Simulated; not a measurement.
**YGeRu: geometry relaxation (part 1 of 2)**

- system: YGeRu (6 atoms in the cell)
- method: DFT PBEsol, scalar-relativistic, plane waves, PAW, no spin polarisation

The structure was made by swapping elements on the sites of another compound; it need not be a known phase. It belongs to a series of runs on one base structure; here: Ti -> Ru on all its sites, cell and atoms relaxed. Figures and captions count atoms from 1; the log counts them from 0 in places.

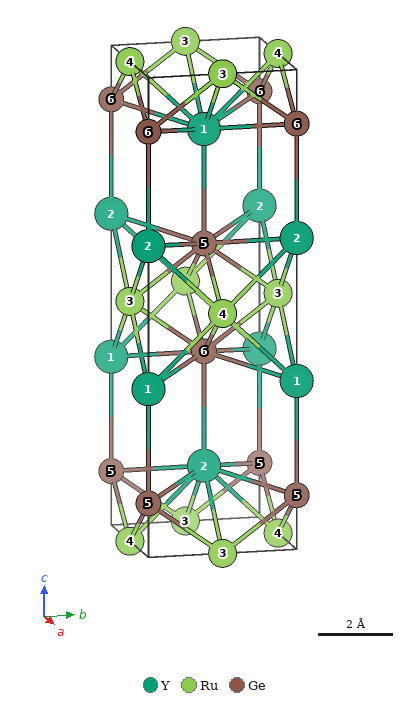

The starting structure (ball-and-stick view of the cell 2 times as large as that of the calculation, set on its symmetry axes, seen slightly off an axis; atoms are numbered from 1 in the order of the input). An atom can appear more than once, as a periodic image.

### The input
```yaml
crystal:
  lattice:
    - [-2.0779708081, 2.0779708081, 6.6838402057]
    - [2.0779708081, -2.0779708081, 6.6838402057]
    - [2.0779708081, 2.0779708081, -6.6838402057]
  atoms:
    - { symbol: "Y", position: [0.350906954, 0.350906954, 0.0] }
    - { symbol: "Y", position: [0.649093046, 0.649093046, 0.0] }
    - { symbol: Ru, position: [0.5, 0.0, 0.5] }
    - { symbol: Ru, position: [0.0, 0.5, 0.5] }
    - { symbol: Ge, position: [0.1125416594, 0.1125416594, 0.0] }
    - { symbol: Ge, position: [0.8874583406, 0.8874583406, 0.0] }
basis:
  ecutwfc: 420
kpoints:
  mp_grid: { grid: [12, 12, 12] }
hamiltonian:
  xc: pbesol
scf:
  occupations: { method: gaussian, width: 0.1 }
output:
  forces: true
  stress: true
  eigenvalues: true
relax:
  adjacent_minimum: "off"
  f_tol: 0.01
  max_steps: 60
  cell: { stress_tol: 0.1 }
```

Machine: 1 thread of Arm Neoverse V2, 24 GiB of memory available, shared host.

Launched with:
```bash
dft run input.yaml --threads 1 --pin off --max-ram 2560MiB --backend cpu --events-out ev --progress --plain --runs-dir out
```

### What the program printed
```
basis.fft_grid_basis auto: the FFT boxes are laid along the combinations [[1, 0, 1], [0, 1, 1], [0, 0, 1]] of the cell's own vectors, 4.156, 4.156 and 7.301 Å long. The dense box has 30×30×50 points. Along the cell's own vectors, as sized, it would have 50×50×50, 2.78 times as many. Of the 16 symmetry operations that the crystal satisfies within crystal.symmetry.tolerance (time reversal apart; of a slab, those that keep its plane) the dense box along the cell's own vectors carries 16, and the one as laid loses 12 of those. basis.fft_grid_basis: typed keeps the cell's own vectors: state it where this run's energies or levels are differenced outside the engine with another run's, or held beside a run that keeps those vectors.
Engine: dft, aarch64-unknown-linux-gnu
Pseudopotentials: kind: paw
Pseudopotential: Y, paw, valence charge 11, recommended cutoff 420 eV (normal), Y.paw
Pseudopotential: Ru, paw, valence charge 16, recommended cutoff 420 eV (normal), Ru.paw
Pseudopotential: Ge, paw, valence charge 14, recommended cutoff 420 eV (normal), Ge.paw
Functional definition: PBEsol
  exchange = pbesol_x
  correlation = pbesol_c
Crystal: 6 atoms, lattice volume = 115.442 Å³
Basis set: ecut = 420 eV, 2243 PW (Γ), FFT grids on a1+a3, a2+a3, a3, exchange–correlation on 60×60×100 points (8 copies of the dense FFT grid, shifted against one another)
Bands: 50, of which v1, the nominal top of the filled ones, is band 41 counted from 1 (40 counted from 0)
Symmetry: 16 space group operations
Space group: I4/mmm (ITA 139), of the structure as read, at distance tolerance 4.9e-5 Å
k-points: 163 of 1728
Non-local potential: Y, projectors of the file, l = 0: 3, l = 1: 2, l = 2: 2, l = 3: 1
Non-local potential: Ru, projectors of the file, l = 0: 3, l = 1: 2, l = 2: 2, l = 3: 1
Non-local potential: Ge, projectors of the file, l = 0: 2, l = 1: 2, l = 2: 3, l = 3: 1
PAW form: soft (Blöchl's): semilocal exchange-correlation on the pseudo side does not see the compensation charge
PAW frozen core: Y, regenerated for the run's functional, and the local potential with it (the file was generated under x = pbe(κ = 0.804, μ = 0.2195149727645171), c = pbe(β = 0.06672455060314922))
PAW frozen core: Ru, regenerated for the run's functional, and the local potential with it (the file was generated under x = pbe(κ = 0.804, μ = 0.2195149727645171), c = pbe(β = 0.06672455060314922))
PAW frozen core: Ge, regenerated for the run's functional, and the local potential with it (the file was generated under x = pbe(κ = 0.804, μ = 0.2195149727645171), c = pbe(β = 0.06672455060314922))
PAW one-centre angular grid: Y, 590 points (default); XC on 64 Gauss nodes
PAW one-centre angular grid: Ru, 590 points (default); XC on 64 Gauss nodes
PAW one-centre angular grid: Ge, 590 points (default); XC on 64 Gauss nodes
Initial density: superposition of atomic densities (neutral atoms: chi_scale 0, normalization atom), corrected by the library's trained network
Initial wavefunctions: pseudopotential atomic-orbital guess
Functional: x = pbesol(κ = 0.804, μ = 0.12345679012345678), c = pbesol(β = 0.046)
SCF iter   1: F=—  HF=-27734.808624 eV  |F-HF|=—  |Δ(HF+E_count)|=         —  Δρ=1.02e-2  dr2=1.43e-1  ethr=1.77e-3  ⟨swp⟩=5.9  Hψ=26817  notcnv=0
preconditioner: auto → Kerker (q_TF=auto, 2.577 Å⁻¹)  [metal: Δε(μ)=0.005 eV  Ē_g=16.106 eV  σ=0.100 eV  W_gap=0.03  n_scr=32 (ndim 8)  ℏωp=27.2 eV  f_vac=0.000  D(μ)=2.29/eV (n_scr^D=12)]
SCF iter   2: F=—  HF=-27734.786786 eV  |F-HF|=—  |Δ(HF+E_count)|=   2.18e-2  Δρ=4.49e-3  dr2=3.23e-2  ethr=1.75e-4  ⟨swp⟩=1.0  Hψ=9461  notcnv=0  defer=4
SCF iter   3: F=—  HF=-27734.779657 eV  |F-HF|=—  |Δ(HF+E_count)|=   7.13e-3  Δρ=1.02e-3  dr2=5.20e-3  ethr=3.93e-5  ⟨swp⟩=2.0  Hψ=9701  notcnv=0  defer=4
SCF iter   4: F=—  HF=-27734.779101 eV  |F-HF|=—  |Δ(HF+E_count)|=   5.57e-4  Δρ=5.83e-4  dr2=9.21e-4  ethr=6.34e-6  ⟨swp⟩=2.0  Hψ=11710  notcnv=0  defer=4
SCF iter   5: F=—  HF=-27734.778632 eV  |F-HF|=—  |Δ(HF+E_count)|=   4.69e-4  Δρ=2.06e-4  dr2=7.17e-5  ethr=1.12e-6  ⟨swp⟩=2.0  Hψ=12589  notcnv=0  defer=4
SCF iter   6: F=—  HF=-27734.778630 eV  |F-HF|=—  |Δ(HF+E_count)|=   1.51e-6  Δρ=5.62e-5  dr2=5.07e-6  ethr=8.75e-8  ⟨swp⟩=2.1  Hψ=10706  notcnv=0  defer=4
SCF iter   7: F=—  HF=-27734.778629 eV  |F-HF|=—  |Δ(HF+E_count)|=   8.46e-7  Δρ=1.26e-5  dr2=2.96e-7  ethr=6.18e-9  ⟨swp⟩=2.0  Hψ=13316  notcnv=0  defer=4
SCF iter   8: F=-27734.778629 eV  HF=-27734.778629 eV  |F-HF|=2.75e-9  |Δ(HF+E_count)|=   3.54e-8  Δρ=2.89e-6  dr2=9.79e-9  ethr=1.22e-10  ⟨swp⟩=9.0  Hψ=30488  notcnv=0
SCF 1 converged in 8 iterations: F = -27734.778629 eV  dr2 = 9.79e-9
  greatest PAW one-centre occupation: 0.999 electrons in one spin orbital (limit 2), on the Ru atom at site 3 (counted from 0), in its partial waves of l = 0
relax step   1: F+E_penalty+E_count = -27734.77862923 eV  Δ(F+E_penalty+E_count) = +0.000e0 eV  max|allowed force component| = 1.965e-2 eV/Å  Δτ_max = 0.0000 Å  P = +0.057 GPa  Ω = 115.442 Å³  (8 SCF iters, dr2 threshold 1.00e-7 eV, accepted)
Crystal: 6 atoms, lattice volume = 115.623 Å³
Initial density: handed on by an earlier stage of this run
Initial wavefunctions: those handed on with the density
iter 1 solved again at ethr=8.70e-7 eV; its pass at ethr=3.10e-3 eV (dr2=7.14e-4 eV) is discarded
SCF iter   1: F=—  HF=-27734.778934 eV  |F-HF|=—  |Δ(HF+E_count)|=         —  Δρ=6.17e-4  dr2=4.31e-4  ethr=8.70e-7  ⟨swp⟩=3.0  Hψ=35969  notcnv=0
preconditioner: auto → Kerker (q_TF=auto, 2.576 Å⁻¹)  [metal: Δε(μ)=0.005 eV  Ē_g=16.099 eV  σ=0.100 eV  W_gap=0.03  n_scr=32 (ndim 8)  ℏωp=27.2 eV  f_vac=0.000  D(μ)=2.40/eV (n_scr^D=12)]
SCF iter   2: F=—  HF=-27734.778887 eV  |F-HF|=—  |Δ(HF+E_count)|=   4.72e-5  Δρ=3.21e-4  dr2=1.27e-4  ethr=5.26e-7  ⟨swp⟩=1.0  Hψ=8150  notcnv=0
SCF iter   3: F=—  HF=-27734.778877 eV  |F-HF|=—  |Δ(HF+E_count)|=   9.71e-6  Δρ=5.82e-5  dr2=6.13e-6  ethr=1.55e-7  ⟨swp⟩=2.1  Hψ=10008  notcnv=0
SCF iter   4: F=—  HF=-27734.778876 eV  |F-HF|=—  |Δ(HF+E_count)|=   9.95e-7  Δρ=2.42e-5  dr2=4.77e-7  ethr=7.47e-9  ⟨swp⟩=2.0  Hψ=13058  notcnv=0
iter 5 did not close the SCF: its close was put off for the readings that it lacked (scf_convergence_deferred on its scf_iter line)
SCF iter   5: F=-27734.778875 eV  HF=-27734.778875 eV  |F-HF|=1.28e-9  |Δ(HF+E_count)|=   5.37e-7  Δρ=1.14e-5  dr2=8.80e-8  ethr=5.82e-10  ⟨swp⟩=2.0  Hψ=12752  notcnv=0
SCF iter   6: F=-27734.778875 eV  HF=-27734.778875 eV  |F-HF|=2.58e-9  |Δ(HF+E_count)|=   1.08e-8  Δρ=2.29e-6  dr2=8.15e-9  ethr=1.07e-10  ⟨swp⟩=2.0  Hψ=23685  notcnv=0
SCF 2 converged in 6 iterations: F = -27734.778875 eV  dr2 = 8.15e-9
relax step   2: F+E_penalty+E_count = -27734.77887531 eV  Δ(F+E_penalty+E_count) = -2.461e-4 eV  max|allowed force component| = 2.559e-2 eV/Å  Δτ_max = 0.0021 Å  P = -0.058 GPa  Ω = 115.623 Å³  energy of the carried Pulay correction = -2.636e-5 eV  (6 SCF iters, dr2 threshold 3.66e-7 eV, accepted)
Crystal: 6 atoms, lattice volume = 115.468 Å³
iter 1 solved again at ethr=4.81e-6 eV; its pass at ethr=3.10e-3 eV (dr2=3.94e-3 eV) is discarded
SCF iter   1: F=—  HF=-27734.779512 eV  |F-HF|=—  |Δ(HF+E_count)|=         —  Δρ=8.67e-4  dr2=3.96e-3  ethr=4.81e-6  ⟨swp⟩=2.5  Hψ=33819  notcnv=0
preconditioner: auto → Kerker (q_TF=auto, 2.577 Å⁻¹)  [metal: Δε(μ)=0.000 eV  Ē_g=16.092 eV  σ=0.100 eV  W_gap=0.00  n_scr=32 (ndim 8)  ℏωp=27.2 eV  f_vac=0.000  D(μ)=2.40/eV (n_scr^D=12)]
SCF iter   2: F=—  HF=-27734.779282 eV  |F-HF|=—  |Δ(HF+E_count)|=   2.30e-4  Δρ=4.21e-4  dr2=1.30e-3  ethr=4.81e-6  ⟨swp⟩=1.0  Hψ=8150  notcnv=0
SCF iter   3: F=—  HF=-27734.779144 eV  |F-HF|=—  |Δ(HF+E_count)|=   1.38e-4  Δρ=8.64e-5  dr2=6.05e-5  ethr=1.58e-6  ⟨swp⟩=1.0  Hψ=8158  notcnv=0
SCF iter   4: F=—  HF=-27734.779144 eV  |F-HF|=—  |Δ(HF+E_count)|=   4.06e-7  Δρ=2.32e-5  dr2=2.29e-6  ethr=7.38e-8  ⟨swp⟩=2.0  Hψ=9765  notcnv=0
SCF iter   5: F=—  HF=-27734.779144 eV  |F-HF|=—  |Δ(HF+E_count)|=   4.14e-7  Δρ=1.44e-5  dr2=2.92e-7  ethr=2.79e-9  ⟨swp⟩=2.0  Hψ=13135  notcnv=0
SCF iter   6: F=-27734.779143 eV  HF=-27734.779143 eV  |F-HF|=4.77e-8  |Δ(HF+E_count)|=   1.79e-7  Δρ=5.78e-6  dr2=7.24e-8  ethr=1.73e-10  ⟨swp⟩=5.0  Hψ=26996  notcnv=0
SCF 3 converged in 6 iterations: F = -27734.779143 eV  dr2 = 7.24e-8
relax step   3: F+E_penalty+E_count = -27734.77914336 eV  Δ(F+E_penalty+E_count) = -2.680e-4 eV  max|allowed force component| = 1.776e-2 eV/Å  Δτ_max = 0.0055 Å  P = -0.055 GPa  Ω = 115.468 Å³  energy of the carried Pulay correction = -3.810e-6 eV  (6 SCF iters, dr2 threshold 1.42e-7 eV, accepted)
Crystal: 6 atoms, lattice volume = 115.458 Å³
iter 1 solved again at ethr=6.63e-7 eV; its pass at ethr=3.10e-3 eV (dr2=5.44e-4 eV) is discarded
SCF iter   1: F=—  HF=-27734.779223 eV  |F-HF|=—  |Δ(HF+E_count)|=         —  Δρ=3.20e-4  dr2=5.37e-4  ethr=6.63e-7  ⟨swp⟩=1.0  Hψ=26910  notcnv=0
preconditioner: auto → Kerker (q_TF=auto, 2.577 Å⁻¹)  [metal: Δε(μ)=0.008 eV  Ē_g=16.096 eV  σ=0.100 eV  W_gap=0.05  n_scr=32 (ndim 8)  ℏωp=27.2 eV  f_vac=0.000  D(μ)=2.44/eV (n_scr^D=12)]
SCF iter   2: F=—  HF=-27734.779193 eV  |F-HF|=—  |Δ(HF+E_count)|=   2.96e-5  Δρ=1.61e-4  dr2=1.91e-4  ethr=6.55e-7  ⟨swp⟩=1.0  Hψ=8150  notcnv=0
SCF iter   3: F=—  HF=-27734.779173 eV  |F-HF|=—  |Δ(HF+E_count)|=   2.02e-5  Δρ=3.02e-5  dr2=6.73e-6  ethr=2.33e-7  ⟨swp⟩=1.2  Hψ=8202  notcnv=0
SCF iter   4: F=—  HF=-27734.779181 eV  |F-HF|=—  |Δ(HF+E_count)|=   8.67e-6  Δρ=8.58e-6  dr2=1.33e-7  ethr=8.20e-9  ⟨swp⟩=2.0  Hψ=10091  notcnv=0
SCF iter   5: F=—  HF=-27734.779181 eV  |F-HF|=—  |Δ(HF+E_count)|=   1.23e-8  Δρ=4.01e-6  dr2=2.14e-8  ethr=1.62e-10  ⟨swp⟩=2.0  Hψ=13145  notcnv=0
SCF iter   6: F=-27734.779181 eV  HF=-27734.779181 eV  |F-HF|=3.65e-9  |Δ(HF+E_count)|=   2.06e-8  Δρ=1.68e-6  dr2=5.44e-9  ethr=2.40e-11  ⟨swp⟩=4.0  Hψ=24551  notcnv=0
SCF 4 converged in 6 iterations: F = -27734.779181 eV  dr2 = 5.44e-9
relax step   4: F+E_penalty+E_count = -27734.77918139 eV  Δ(F+E_penalty+E_count) = -3.803e-5 eV  max|allowed force component| = 8.946e-4 eV/Å  Δτ_max = 0.0020 Å  P = +0.005 GPa  Ω = 115.458 Å³  energy of the carried Pulay correction = -2.291e-6 eV  (6 SCF iters, dr2 threshold 1.97e-8 eV, accepted)
Initial wavefunctions: pseudopotential atomic-orbital guess (no wavefunctions were taken with the density)
iter 1 solved again at ethr=1.07e-7 eV; its pass at ethr=3.10e-3 eV (dr2=8.75e-5 eV) is discarded
SCF iter   1: F=—  HF=-27734.779148 eV  |F-HF|=—  |Δ(HF+E_count)|=         —  Δρ=1.89e-4  dr2=8.64e-7  ethr=1.07e-7  ⟨swp⟩=3.5  Hψ=49365  notcnv=0
preconditioner: auto → Kerker (q_TF=auto, 2.577 Å⁻¹)  [metal: Δε(μ)=0.004 eV  Ē_g=16.096 eV  σ=0.100 eV  W_gap=0.02  n_scr=32 (ndim 8)  ℏωp=27.2 eV  f_vac=0.000  D(μ)=2.43/eV (n_scr^D=12)]
SCF iter   2: F=—  HF=-27734.779174 eV  |F-HF|=—  |Δ(HF+E_count)|=   2.60e-5  Δρ=9.61e-5  dr2=2.22e-7  ethr=1.05e-9  ⟨swp⟩=2.0  Hψ=10200  notcnv=0
SCF iter   3: F=—  HF=-27734.779178 eV  |F-HF|=—  |Δ(HF+E_count)|=   4.37e-6  Δρ=5.35e-7  dr2=4.90e-10  ethr=2.71e-10  ⟨swp⟩=1.0  Hψ=8150  notcnv=0
iter 4 did not close the SCF: its close was put off for the readings that it lacked (scf_convergence_deferred on its scf_iter line)
SCF iter   4: F=-27734.779178 eV  HF=-27734.779178 eV  |F-HF|=1.09e-10  |Δ(HF+E_count)|=  1.86e-10  Δρ=3.14e-7  dr2=2.39e-10  ethr=1.00e-12  ⟨swp⟩=2.0  Hψ=13161  notcnv=0
iter 5 did not close the SCF: its close was put off for the readings that it lacked (scf_convergence_deferred on its scf_iter line)
SCF iter   5: F=-27734.779178 eV  HF=-27734.779178 eV  |F-HF|=5.09e-11  |Δ(HF+E_count)|=  3.27e-11  Δρ=1.71e-7  dr2=8.85e-11  ethr=1.00e-12  ⟨swp⟩=1.0  Hψ=8150  notcnv=0
iter 6 did not close the SCF: its close was put off for the readings that it lacked (scf_convergence_deferred on its scf_iter line)
SCF iter   6: F=-27734.779178 eV  HF=-27734.779178 eV  |F-HF|=7.28e-12  |Δ(HF+E_count)|=  1.82e-11  Δρ=2.41e-8  dr2=2.57e-12  ethr=1.00e-12  ⟨swp⟩=1.0  Hψ=8150  notcnv=0
iter 7 did not close the SCF: its close was put off for the readings that it lacked (scf_convergence_deferred on its scf_iter line)
SCF iter   7: F=-27734.779178 eV  HF=-27734.779178 eV  |F-HF|=3.64e-12  |Δ(HF+E_count)|=  3.64e-12  Δρ=6.58e-9  dr2=2.25e-13  ethr=1.00e-12  ⟨swp⟩=1.0  Hψ=8150  notcnv=0
SCF iter   8: F=-27734.779178 eV  HF=-27734.779178 eV  |F-HF|=3.64e-12  |Δ(HF+E_count)|=    0.00e0  Δρ=2.20e-9  dr2=8.46e-15  ethr=1.00e-12  ⟨swp⟩=1.9  Hψ=17499  notcnv=0
SCF 5 converged in 8 iterations: F = -27734.779178 eV  dr2 = 8.46e-15
relax step   5: F+E_penalty+E_count = -27734.77917796 eV  Δ(F+E_penalty+E_count) = +3.431e-6 eV  max|allowed force component| = 9.125e-4 eV/Å  Δτ_max = 0.0000 Å  P = +0.005 GPa  Ω = 115.458 Å³  stress off target by 6.08e-3 GPa  SCF on the basis re-selected at this cell (its energy is not comparable with the rows above)  (8 SCF iters)
```

Cost: the PBEsol cell relaxation behind this (6 atoms in its input) took 3.8 min on one thread of Arm Neoverse V2. The machine was shared with other jobs. The program was a development build.
